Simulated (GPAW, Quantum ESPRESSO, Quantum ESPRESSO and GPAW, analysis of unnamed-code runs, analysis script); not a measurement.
## Si_N in AlN (P6_3mc): one cell, two programs (Quantum ESPRESSO and GPAW)

Aim: the levels of Si_N in AlN (P6_3mc) from two independent programs, on the same model: a cell of 72 host atoms with 1 N taken out and 1 Si put in. One script applies the same correction to both.

Calculated with Quantum ESPRESSO and GPAW; two programs on one cell.

## (1) Starting point

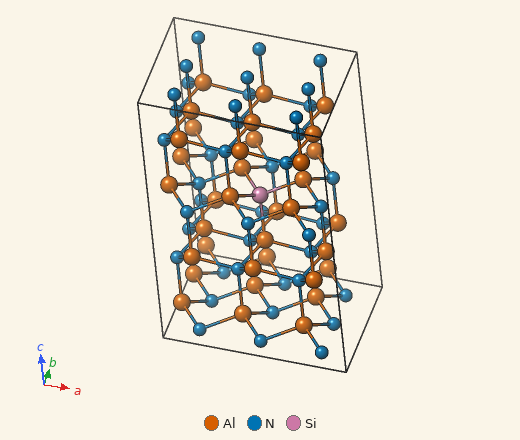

The starting structure, seen slightly off an axis (aluminium orange, nitrogen blue, silicon pink). Some periodic images of atoms are drawn too.

The cell holds 72 atoms: 36 Al, 35 N and 1 Si. Cell: a = 9.345 Å, b = 9.345 Å, c = 9.978 Å, α = 90.0°, β = 90.0°, γ = 120.0°. It derives from AlN (space group P6_3mc). Nearest the centre at fractional (0.556, 0.444, 0.440): Si35 at 0.00 Å, Al58 at 1.89 Å, Al26 at 1.89 Å, Al34 at 1.89 Å, Al33 at 1.90 Å, N64 at 3.08 Å, N60 at 3.08 Å, N28 at 3.08 Å.

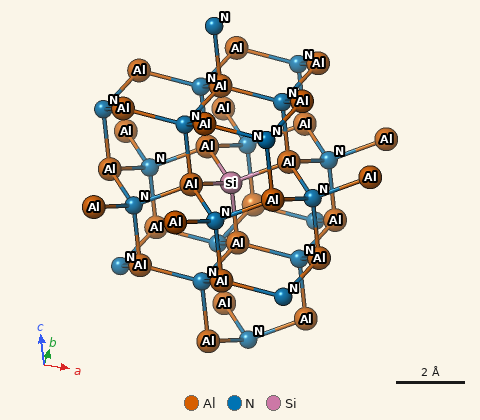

The atoms within 5 Å of the centre.

Coordinates:

```
CELL_PARAMETERS angstrom
9.34497 0.00000 0.00000
-4.67248 8.09298 0.00000
0.00000 0.00000 9.97783
ATOMIC_POSITIONS crystal
Al 0.22222 0.11111 0.24956
Al 0.11111 0.22222 0.49956
N 0.22222 0.11111 0.44044
N 0.11111 0.22222 0.19044
Al 0.22222 0.11111 0.74956
Al 0.11111 0.22222 0.99956
N 0.22222 0.11111 0.94044
N 0.11111 0.22222 0.69044
Al 0.22222 0.44444 0.24956
Al 0.11111 0.55556 0.49956
N 0.22222 0.44444 0.44044
N 0.11111 0.55556 0.19044
Al 0.22222 0.44444 0.74956
Al 0.11111 0.55556 0.99956
N 0.22222 0.44444 0.94044
N 0.11111 0.55556 0.69044
Al 0.22222 0.77778 0.24956
Al 0.11111 0.88889 0.49956
N 0.22222 0.77778 0.44044
N 0.11111 0.88889 0.19044
Al 0.22222 0.77778 0.74956
Al 0.11111 0.88889 0.99956
N 0.22222 0.77778 0.94044
N 0.11111 0.88889 0.69044
Al 0.55556 0.11111 0.24956
Al 0.44444 0.22222 0.49956
N 0.55556 0.11111 0.44044
N 0.44444 0.22222 0.19044
Al 0.55556 0.11111 0.74956
Al 0.44444 0.22222 0.99956
N 0.55556 0.11111 0.94044
N 0.44444 0.22222 0.69044
Al 0.55556 0.44444 0.24956
Al 0.44444 0.55556 0.49956
Si 0.55556 0.44444 0.44044
N 0.44444 0.55556 0.19044
Al 0.55556 0.44444 0.74956
Al 0.44444 0.55556 0.99956
N 0.55556 0.44444 0.94044
N 0.44444 0.55556 0.69044
Al 0.55556 0.77778 0.24956
Al 0.44444 0.88889 0.49956
N 0.55556 0.77778 0.44044
N 0.44444 0.88889 0.19044
Al 0.55556 0.77778 0.74956
Al 0.44444 0.88889 0.99956
N 0.55556 0.77778 0.94044
N 0.44444 0.88889 0.69044
Al 0.88889 0.11111 0.24956
Al 0.77778 0.22222 0.49956
N 0.88889 0.11111 0.44044
N 0.77778 0.22222 0.19044
Al 0.88889 0.11111 0.74956
Al 0.77778 0.22222 0.99956
N 0.88889 0.11111 0.94044
N 0.77778 0.22222 0.69044
Al 0.88889 0.44444 0.24956
Al 0.77778 0.55556 0.49956
N 0.88889 0.44444 0.44044
N 0.77778 0.55556 0.19044
Al 0.88889 0.44444 0.74956
Al 0.77778 0.55556 0.99956
N 0.88889 0.44444 0.94044
N 0.77778 0.55556 0.69044
Al 0.88889 0.77778 0.24956
Al 0.77778 0.88889 0.49956
N 0.88889 0.77778 0.44044
N 0.77778 0.88889 0.19044
Al 0.88889 0.77778 0.74956
Al 0.77778 0.88889 0.99956
N 0.88889 0.77778 0.94044
N 0.77778 0.88889 0.69044
```

The host's dielectric constants go in as inputs: (4.51, 4.51, 4.73) along x, y and z for the electrons alone, (8.19, 8.19, 9.69) along x, y and z with the ions, from a response run on this crystal (DFPT, PBEsol, ph.x of Quantum ESPRESSO) at that run's own cell.

The cell's shortest repeat is 9.3 Å.

## (2) Quantum ESPRESSO: the charge states

Each charge needs its own total energy at its own relaxed structure. The first state starts from small random displacements of the atoms near the defect, and the others from the structure of a charge already relaxed. A uniform background keeps charged cells neutral.

Method: Quantum ESPRESSO plane-wave DFT, PBEsol, GBRV 1.5 PBEsol potentials. One state in full; the table below says how the others differ.

Input file pw.in:

```
&CONTROL
  calculation = 'relax'
  prefix = 'pwscf'
  outdir = './tmp'
  pseudo_dir = './pseudo'
  tprnfor = .true.
  disk_io = 'low'
  nstep = 70
  forc_conv_thr = 0.00097
  etot_conv_thr = 0.0001
/
&SYSTEM
  ibrav = 0
  nat = 72
  ntyp = 3
  ecutwfc = 40
  ecutrho = 324
  nbnd = 148
  occupations = 'fixed'
  tot_charge = -1
  nosym = .true.
/
&ELECTRONS
  conv_thr = 7d-08
  electron_maxstep = 100
  mixing_beta = 0.5
/
&IONS
  ion_dynamics = 'bfgs'
/
ATOMIC_SPECIES
Al    26.9815 al_pbesol_v1.uspp.F.UPF
N     14.0070 n_pbesol_v1.2.uspp.F.UPF
Si    28.0850 si_pbesol_v1.uspp.F.UPF
CELL_PARAMETERS angstrom
   9.3449669907   -0.0000000009    0.0000000000
  -4.6724836458    8.0929788935    0.0000000000
   0.0000000000    0.0000000000    9.9778323650
ATOMIC_POSITIONS crystal
Al     0.2222222234    0.1111111100    0.2495607639
Al     0.1111111100    0.2222222234    0.4995607639
N      0.2247215599    0.1155493640    0.4439153571
[... 22 atom lines left out ...]
Al     0.4491063951    0.2215933415    0.4977920379
[... 6 atom lines left out ...]
Al     0.5577914973    0.4465290287    0.2449779022
Al     0.4464281264    0.5534227459    0.5032968407
Si     0.5585139965    0.4417212558    0.4424044920
N      0.4474908053    0.5593076032    0.1942665416
Al     0.5565793878    0.4399656997    0.7479563196
[... 2 atom lines left out ...]
N      0.4494695256    0.5582474264    0.6875287959
[... 2 atom lines left out ...]
N      0.5566543426    0.7734182409    0.4422222921
[... 14 atom lines left out ...]
Al     0.7829318351    0.5589413797    0.5022180874
[... 1 atom line left out ...]
N      0.7740225301    0.5544594044    0.1943505312
[... 3 atom lines left out ...]
N      0.7762016349    0.5519641731    0.6863669381
[... 7 atom lines left out ...]
N      0.7777777767    0.8888888900    0.6904392361
K_POINTS crystal
1
0.25 0.25 0.25 1.0
```

Input file pp_potential.in:

```
&INPUTPP
  prefix = 'pwscf'
  outdir = './tmp'
  filplot = 'potential.dat'
  plot_num = 11
/
&PLOT
  nfile = 1
  filepp(1) = 'potential.dat'
  iflag = 3
  output_format = 6
  fileout = 'potential.cube'
/
```

Command:

```sh
> OMP_NUM_THREADS=1 mpirun -n 4 pw.x -in pw.in > pw.out
> OMP_NUM_THREADS=1 mpirun -n 4 pp.x -in pp_potential.in > pp_potential.out
```

The log of the run:

```text
[shortened: banners, details of potentials and solvers, and blank lines are left out]
     bravais-lattice index     =            0
     lattice parameter (alat)  =      17.6594  a.u.
     unit-cell volume          =    5092.3587 (a.u.)^3
     number of atoms/cell      =           72
     number of atomic types    =            3
     number of electrons       =       288.00
     number of Kohn-Sham states=          148
     kinetic-energy cutoff     =      40.0000  Ry
     charge density cutoff     =     324.0000  Ry
     scf convergence threshold =      7.0E-08
     mixing beta               =       0.5000
     number of iterations used =            8  plain     mixing
     energy convergence thresh.=      1.0E-04
     force convergence thresh. =      9.7E-04
     Exchange-correlation= SLA  PW   PSX  PSC
                           (   1   4  10   8   0   0   0)
     nstep                     =           70
     crystal axes: (cart. coord. in units of alat)
               a(1) = (   1.000000  -0.000000   0.000000 )
[...]
total energy              =    -959.22098339 Ry
     estimated scf accuracy    <          1.5E-09 Ry
     iteration #  7     ecut=    40.00 Ry     beta= 0.50
[...]
k = 0.2500 0.4330 0.2341 ( 21770 PWs)   bands (ev):
    -7.8981  -7.6023  -7.5140  -7.4058  -7.1558  -7.0091  -6.7180  -6.7025
[...]
highest occupied, lowest unoccupied level (ev):     8.9894   11.9893
!    total energy              =    -959.22098339 Ry
     estimated scf accuracy    <          1.2E-10 Ry
[...]
convergence has been achieved in   7 iterations
     Forces acting on atoms (cartesian axes, Ry/au):
     atom    1 type  1   force =     0.00009078   -0.00031003    0.00004061
[...]
Total force =     0.004544     Total SCF correction =     0.000023
[...]
bfgs converged in  14 scf cycles and  13 bfgs steps
[...]
End of BFGS Geometry Optimization
     Final energy             =    -959.2209833929 Ry
[...]
ATOMIC_POSITIONS (crystal)
Al               0.2259727678        0.1126414377        0.2500852981
[...]
JOB DONE.
```

Wall time 12 min (4 MPI ranks of Arm Neoverse V1, shared host); peak memory 2.1 GiB.

The runs, on 4 MPI ranks of Arm Neoverse V1, shared host:

| charge | moment held (μB) | k-points | occupations | outcome | force calls | largest force component (eV/Å) | time |
| --- | --- | --- | --- | --- | --- | --- | --- |
| −1 | no spin | one point at (¼, ¼, ¼) | fixed | converged | 14 | 0.025 | 12 min |
| 0 | 1 | one point at (¼, ¼, ¼) | fixed | converged | 14 | 0.023 | 26 min |

## (3) GPAW: the charge states

Each charge needs its own total energy at its own relaxed structure. GPAW starts from the structures that Quantum ESPRESSO relaxed in the same cell. A uniform background keeps charged cells neutral.

Method: GPAW plane-wave PAW DFT, PBEsol. One state in full; the table below says how the others differ.

Input file run.py:

```python
import numpy as np
from ase.io import read, write
from ase.parallel import parprint, world
from gpaw import GPAW, PW
from gpaw import setup_paths
from ase.optimize import BFGS

setup_paths.insert(0, '.')
atoms = read('POSCAR')
calc = GPAW(mode=PW(550),
            xc='PBEsol',
            kpts=[[0.25, 0.25, 0.25]],
            charge=-1,
            occupations={'name': 'fermi-dirac', 'width': 0.001},
            nbands=152,
            convergence={'density': 1e-05, 'forces': 0.001},
            maxiter=150,
            symmetry='off',
            txt='gpaw.txt')
atoms.calc = calc
opt = BFGS(atoms, trajectory='relax.traj', logfile='-')
done = opt.run(fmax=0.025, steps=80)
parprint('Converged:', done)
energy = atoms.get_potential_energy()
forces = atoms.get_forces()
parprint(f'Energy: {energy:.6f} eV, largest force {np.linalg.norm(forces, axis=1).max():.4f} eV/A')
calc.write('gs.gpw')
write('final.xyz', atoms)
for s in range(calc.get_number_of_spins()):
    parprint('Levels (eV), spin', s, calc.get_eigenvalues(kpt=0, spin=s)[-16:].round(3))
field = calc.get_electrostatic_potential()
if world.rank == 0:
    np.save('potential.npy', field)
field = calc.get_pseudo_density()
if world.rank == 0:
    np.save('density.npy', field)
```

Input file POSCAR:

```
Al N  Al N  Al N  Al N  Al N  Al N  Al N  Al N  Al Si N  Al N  Al N  Al N  Al N  Al N  Al N  Al N  Al N  Al N 
 1.0000000000000000
     9.3449669903622752   -0.0000000007526565    0.0000000000000000
    -4.6724836453524281    8.0929788937138198    0.0000000000000000
    -0.0000000000000000   -0.0000000000000000    9.9778323648025804
 Al  N   Al  N   Al  N   Al  N   Al  N   Al  N   Al  N   Al  N   Al  Si  N   Al  N   Al  N   Al  N   Al  N   Al  N   Al  N   Al  N   Al  N   Al  N  
   2   2   2   2   2   2   2   2   2   2   2   2   2   2   2   2   2   1   1   2   2   2   2   2   2   2   2   2   2   2   2   2   2   2   2   2   2
Direct
  0.2259727678210283  0.1126414376772119  0.2500852980586766
  0.1143719588990930  0.2235553185244340  0.4987516875471650
  0.2156981748947817  0.1033058197472628  0.4404039570896166
[... 7 atom lines left out ...]
  0.2158222462300438  0.4457883892197505  0.4404047463177239
[... 14 atom lines left out ...]
  0.4296142730907045  0.1912692937088027  0.5127101860219296
  0.5544340950843587  0.1025561650537248  0.4405049365273110
[... 5 atom lines left out ...]
  0.5560661313993145  0.4441332469766679  0.2133637526615521
  0.4301133913851255  0.5703711929734705  0.5123712144824657
  0.5566262088068421  0.4441141485073019  0.4368889345650966
[... 1 atom line left out ...]
  0.5560708854850673  0.4441512002788380  0.7326552119736994
[... 5 atom lines left out ...]
  0.5546805342246754  0.7846770788026196  0.4403650413273692
[... 14 atom lines left out ...]
  0.8094054159314752  0.5710775883276432  0.5127889052726958
  0.8979639902997371  0.4461098970449294  0.4404440390968772
[... 7 atom lines left out ...]
  0.8973281031345951  0.7849597924773080  0.4403782333699149
[... 4 atom lines left out ...]
  0.7781763895802476  0.8885612240083737  0.6901797540579379
```

Command:

```sh
> gpaw-setup -f PBEsol Al N Si
> OMP_NUM_THREADS=1 mpirun -n 4 gpaw python run.py > stdout
```

The log of the run:

```text
[shortened: banners, details of potentials and solvers, and blank lines are left out]
Input parameters:
  mode=PW(ecut=550.0),
  charge=-1,
  convergence={'density': 1e-05, 'forces': 0.001},
  kpts=KPoints(kpts=array([[0.25, 0.25, 0.25]])),
  maxiter=150,
  nbands=152,
  occupations=Occupations(name='fermi-dirac', width=0.001),
  symmetry=Symmetry(point_group=False, time_reversal=False),
  xc=XC(name='PBEsol')
              AAl     AAli    AAl
Atoms  # Å, Bohr magnetons
|    | symbol |         x |        y |         z |    initial magnetic moments |
|  0 |     Al |  1.585393 | 0.911605 |  2.495309 | ( 0.0000,  0.0000,  0.0000) |
[...]
Unit cell  # Å
| periodic |         x |         y |        z |  lengths |     angles |
|      yes |  9.344967 | -0.000000 | 0.000000 | 9.344967 |  90.000000 |
|      yes | -4.672484 |  8.092979 | 0.000000 | 9.344967 |  90.000000 |
[...]
Fermi level: 8.360
[...]
| band index |      eig [eV] | occ [0-2] |
|          0 |        -8.870 |     2.000 |
[...]
Gap: 2.979 eV
[...]
Forces  # eV/Ang
|        x |        y |        z |
|  0.00327 | -0.00424 | -0.00145 |  # Al   0
[...]
SCF iterations
|iter     | |      energy | eigst |  dens |force |
[...]
Converged in 8 steps
[...]
Energy contributions relative to reference atoms: (reference = -296775.248018)
Energy contributions:
  Kinetic:         664.237119
  Coulomb:        -536.562726
  Zero:             -1.828756
  External:          0.000000
  Xc:             -658.225194
  Entropy:          -0.000000
[...]
Free energy:    -532.379557
  Extrapolated:   -532.379557
[...]
Fermi level: 8.360
[...]
| band index |      eig [eV] | occ [0-2] |
|          0 |        -8.872 |     2.000 |
[...]
Gap: 2.984 eV
[...]
Forces  # eV/Ang
|        x |        y |        z |
|  0.00765 |  0.00465 |  0.00717 |  # Al   0
[key lines of the parts left out:]
dipole moment: (1.180457, -5.824296, -27.760098)  # |e|*Ang
```

The runs, on 4 MPI ranks of Arm Neoverse V1, shared host:

| charge | moment held (μB) | k-points | occupations | outcome | force calls | largest force component (eV/Å) |
| --- | --- | --- | --- | --- | --- | --- |
| −1 | no spin | one point at (¼, ¼, ¼) | 0.001 eV wide | converged | 5 | 0.024 |
| 0 | 1 | one point at (¼, ¼, ¼) | 0.001 eV wide | converged | 6 | 0.015 |

## (4) Corrections

A charged cell interacts with its periodic copies and the background. The energy of a point charge, screened by the host's static dielectric constant, removes the leading part. The potential at far atoms (Gaussian weight of 0.7 Å), less the host's and less the model's, gives a shift, which enters times the charge. Each program has its own host run, band edges and elemental references.

Quantum ESPRESSO, by state, in eV:

| charge | moment (μB) | energy over the host, electrons at the valence top | point-charge term | shift at far sites | its spread | correction |
| --- | --- | --- | --- | --- | --- | --- |
| −1 | 0 | 153.995 | 0.261 | 0.056 | 0.101 | 0.204 |
| 0 | 1 | 151.983 | 0.000 | 0.022 | 0.092 | 0.000 |

GPAW, by state, in eV:

| charge | moment (μB) | energy over the host, electrons at the valence top | point-charge term | shift at far sites | its spread | correction |
| --- | --- | --- | --- | --- | --- | --- |
| −1 | 0 | 13.296 | 0.261 | 0.038 | 0.106 | 0.223 |
| 0 | 1 | 11.296 | 0.000 | 0.002 | 0.093 | 0.000 |

## (5) Side by side

Gap and levels in eV, each from its own valence top; in brackets without the correction:

| program | gap | (0/−1) |
| --- | --- | --- |
| Quantum ESPRESSO | 4.075 | 2.216 (2.012) |
| GPAW | 4.046 | 2.223 (2.000) |

Formation energies in eV, Fermi level at the valence top, the exchanged atoms taken from or given to their elements:

| charge | Quantum ESPRESSO | GPAW | difference |
| --- | --- | --- | --- |
| 0 | 8.747 | 8.669 | -0.078 |
| −1 | 10.963 | 10.892 | -0.071 |

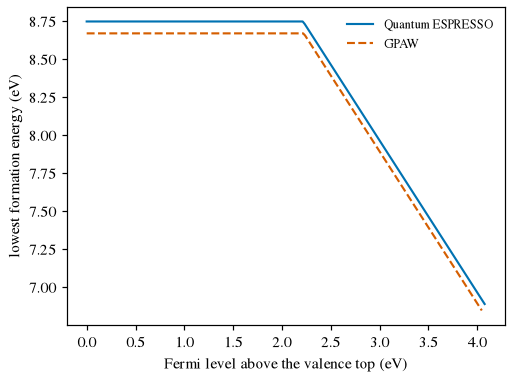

Lowest formation energy against the Fermi level, by program.

## (6) Outcome

```
difference in the gap                    : 0.029 eV
largest difference in a level            : 0.007 eV
largest difference in a formation energy : 0.078 eV
```

What this shows: The corrected levels differ by at most 0.007 eV, the gaps by 0.029 eV and the formation energies by 0.078 eV. Quantum ESPRESSO gives (0/−1) at 2.22 eV above the valence top, in a gap of 4.08 eV (charges −1 to 0 were run). GPAW gives (0/−1) at 2.22 eV above the valence top, in a gap of 4.05 eV (charges −1 to 0 were run). From the first structures the second relaxations gained at most 0.002 eV. The remarks that follow take the numbers of Quantum ESPRESSO. At this k-point the host supercell misses the unit cell's energy on a dense mesh by 0.016 eV an atom, so the levels may move on a mesh. At charge 0, the highest that was run, a filled one-electron level stands about 1.6 eV above the valence top, so further levels may lie in the gap at charges that weren't run. The potential shift scatters over the far sites; times the charge that is up to 0.10 eV, a measure of how far the corrections hold. The foreign element is taken from its own standard phase; compounds that it forms with the host's elements would lower its chemical potential, for oxides and fluorides by several eV, and raise these energies as much. The elemental reference is the N2 molecule, taken at 0 K, with no correction of the binding and no zero-point energy. Core time for the states listed: 2.5 h with Quantum ESPRESSO, the first from displaced ideal sites and the others chained to it, on shared hosts. Agreement tests the programs, not the model: both share the functional, the cell, the sampling and the correction. Limits: one k-point off the zone centre stands for the whole zone; PBEsol makes the gap too small and tends to spread out bound carriers.

[Logs are printed without paths, hosts, clocks, repeated set-up lines and the standing remarks that a program may print on its own settings, such as how far it seeks lower states.]

[Hosts, paths, dates, database ids (printed as entryN), source tags and the programs' standing remarks are cut or masked in the printed files.]

[Where a table of states has a column of steps, it counts the stored structures, which are thinned; the runs took as many ionic steps or more.]

[For some hosts the program warned that the k-mesh of the response run may be too coarse for force constants and the static dielectric constant; such warnings are not shown here.]

[This study's Quantum ESPRESSO runs used version 7.5.]
